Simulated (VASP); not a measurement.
# Structure of TlNi₂S₂

TlNi₂S₂, tetragonal, space group I4/mmm (No. 139), a = 3.745 Å and c = 12.428 Å. Cell and atoms were relaxed with vdW-DF in VASP.

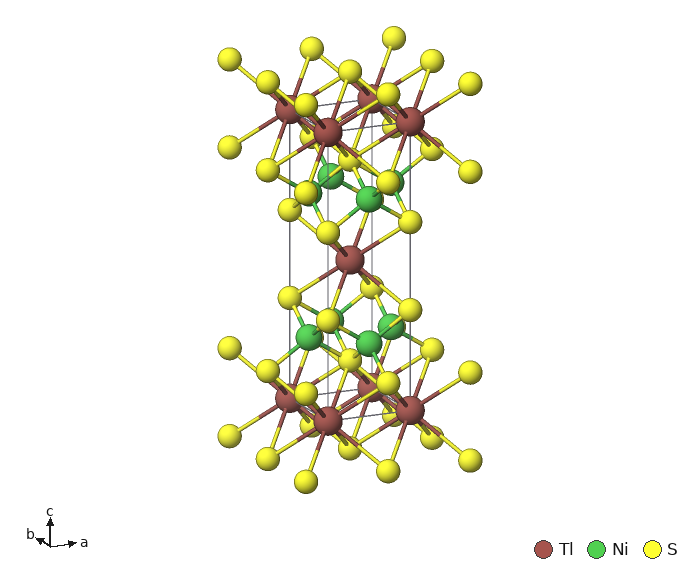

Thin lines mark the conventional cell. Atoms beyond the cell are drawn where they complete the neighbours of those inside.

Around each Tl lie eight S, at the corners of a regular cube, 3.26 Å away. Each Ni has four S neighbours, 2.23 Å away, at the corners of a tetrahedron. The TlS₈ cubes share faces and edges with one another. The NiS₄ tetrahedra share edges and corners with one another. Each S is bound to four Ni and four Tl. The bonds link all atoms into one three-dimensional net.

With 2 formula units in a cell of 174.3 Å³ the density is 7.35 g/cm³.

Run time: 2.8 min on 8 MPI ranks of Intel Xeon 6975P-C (Granite Rapids), shared host (VASP, cell relaxation, vdW-DF-cx, spin-polarised, TlNi2S2, 5 atoms, k-mesh 8×8×8, cutoff 450 eV).
